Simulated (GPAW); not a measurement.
# The Nb L₃ edge of Nb₄C₃

Nb₄C₃ in the cubic space group Pm3̄m; a = 4.471 Å. Nearest to the absorbing atom are six C at 2.24 Å. GPAW gave the spectrum, with LDA and dipole transitions into the empty bands. One of the 28 atoms of the repeated cell carries a core hole, and the excited electron sits in the lowest empty state. The lines are broadened by a Gaussian of 1.66 eV full width that widens to 3.5 eV at 25 eV.

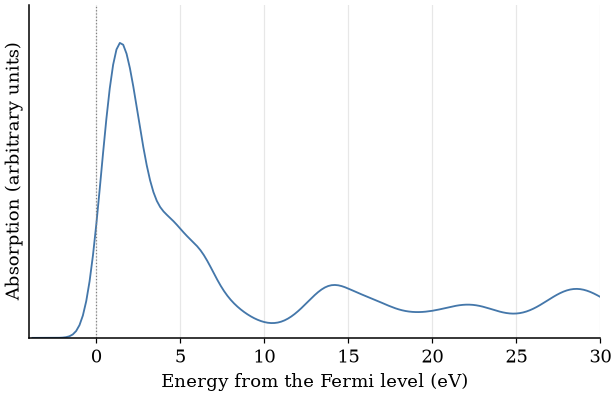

From a 2p level the dipole rule allows empty d and s states of the Nb atom; the d states dominate as a rule. The curve peaks 1.5 eV above the Fermi level, with others at 14.2 eV, 22.1 eV and 28.6 eV (18 %, 11 % and 17 % of its height). Half of the greatest height is reached at 0.2 eV. Only the L₃ part is shown: the L₂ edge isn't added. The cell is small for a core hole: its images are 7.7 Å away. This is one of two inequivalent Nb sites, and a measured spectrum would be the sum over all. Whether Nb₄C₃ takes this structure at room conditions isn't tested here.

Unless a measurement is named, the values are calculated.

Wall times of the underlying runs (GPAW, LDA, Nb4C3, cutoff 430 eV), all on 4 MPI ranks of Arm Neoverse V2, shared host:

| run | atoms | k-mesh | spectrum's k-mesh | empty bands | core hole | wall time |
| --- | --- | --- | --- | --- | --- | --- |
| SCF | 7 | 6×6×6 | – | – | – | 17 s |
| core-level spectrum | 28 | 4×4×4 | 4×4×4 | 295 | XCH | 16 min |
